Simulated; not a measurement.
**Single-point calculation, with input and output: SnNH$_{6}$ (charge +1)**

- system: SnNH$_{6}$, charge +1, SMILES [NH3+][SnH3]
- method: RKS wB97M-V/def2-TZVPP

The geometry is a minimum found at another level. The geometry comes from this level: PBE0-D4/def2-TZVP.

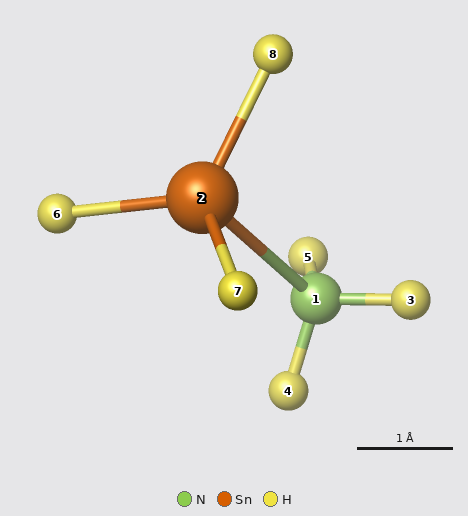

*The input geometry (ball-and-stick view, seen at a tilt; atoms are numbered from 1 in the order of the input). Sticks mark near contacts.*

Bond lengths as drawn: H–N 1.02 Å, H–Sn 1.69 Å and N–Sn 2.23 Å.

Key numbers:

| quantity | value |
| --- | --- |
| outcome | converged |
| total energy | −7410.8273 eV |
| SCF solution under orbital rotations | stable |
| hardware | 2 threads of Intel Xeon @ 2.50GHz, 180 GiB of memory available, shared host |
| wall time | 21 s (CPU time 23 s) |
| peak memory | 0.4 GiB |

Input file:
```yaml
crystal:
  periodic: [false, false, false]
  atoms:
    - {symbol: N, position_ang: [-0.501923, 0.205203, -0.922885]}
    - {symbol: Sn, position_ang: [0.545364, -0.222968, 1.002787]}
    - {symbol: H, position_ang: [0.074873, -0.030491, -1.729086]}
    - {symbol: H, position_ang: [-1.367054, -0.325891, -1.010609]}
    - {symbol: H, position_ang: [-0.747375, 1.190233, -1.010495]}
    - {symbol: H, position_ang: [-0.663032, 0.276393, 2.067915]}
    - {symbol: H, position_ang: [0.779868, -1.881073, 0.803349]}
    - {symbol: H, position_ang: [1.879270, 0.788593, 0.799024]}
basis:
  gaussian: {orbitals: def2-TZVPP}
total_charge: 1
hamiltonian: {xc: {name: wB97M-V}}
```

Command:
```bash
dft run in.yaml --threads 2 --pin off --events-out ev --progress --plain --max-ram 4352MiB
```

What the program printed:
```
Functional definition: wB97M-V
  name "wB97M-V"
  cite "Mardirossian & Head-Gordon, J. Chem. Phys. 144, 214110 (2016) doi:10.1063/1.4952647"
  cite "Becke, J. Chem. Phys. 107, 8554 (1997) doi:10.1063/1.475007"
  cite "Vydrov & Van Voorhis, J. Chem. Phys. 133, 244103 (2010) doi:10.1063/1.3521275"
  # Of w^i u^j: cxij and so on, Table III.
  parameter omega = 0.3/bohr
  parameter cx = 0.15
  parameter cx01 = 1.007
  parameter cx10 = 0.259
  parameter css00 = 0.443
  parameter css04 = -1.437
  parameter css10 = -4.535
  parameter css20 = -3.390
  parameter css43 = 4.278
  parameter cos00 = 1.000
  parameter cos10 = 1.358
  parameter cos20 = 2.924
  parameter cos21 = -8.812
  parameter cos60 = -1.390
  parameter cos61 = 9.142
  parameter b = 6.0
  parameter c = 0.01
  gx(w, u) = 1 - cx + cx01*u + cx10*w
  gss(w, u) = css00 + css04*u^4 + css10*w + css20*w^2 + css43*w^4*u^3
  gos(w, u) = cos00 + cos10*w + (cos20 + cos21*u)*w^2 + (cos60 + cos61*u)*w^6
  exchange = spin_sum(e_x_unif_sr(omega)*gx(b97_w, b97_u_x)) + cx*exact_x_sr(omega) + exact_x_lr(omega)
  correlation = spin_sum(e_c_pw_mod_same_spin*gss(b97_w, b97_u_same))
      + integral(e_c_pw_mod_opposite_spin*gos(b97_w_opposite, b97_u_opposite)) + vv10(b, c)
941 factors; their error is unknown
243 factors; integrals over basis functions are off by at most 8.0e-6 eV
mean field evaluation 1: about -7402.9704 eV, gradient 6.7e1 eV
mean field evaluation 2: about -7402.9618 eV, gradient 6.3e1 eV
mean field evaluation 4: about -7410.7860 eV, gradient 8.5e-1 eV
mean field evaluation 8: about -7410.8271 eV, gradient 3.3e-1 eV
mean field evaluation 16: about -7410.8272 eV, gradient 8.0e-6 eV
mean field -7410.82721955 eV, -272.3428770794 hartree, gradient 8.0e-6 eV, S^2 0.000000; 0 other end points of the search recorded, 0 dependent functions left out
reference -7410.82727323 eV, -272.3428790521 hartree; 17, 17 occupied and 148, 148 virtual orbitals, 941 factors
Total energy: -7410.82727323 eV, -272.3428790521 hartree
```
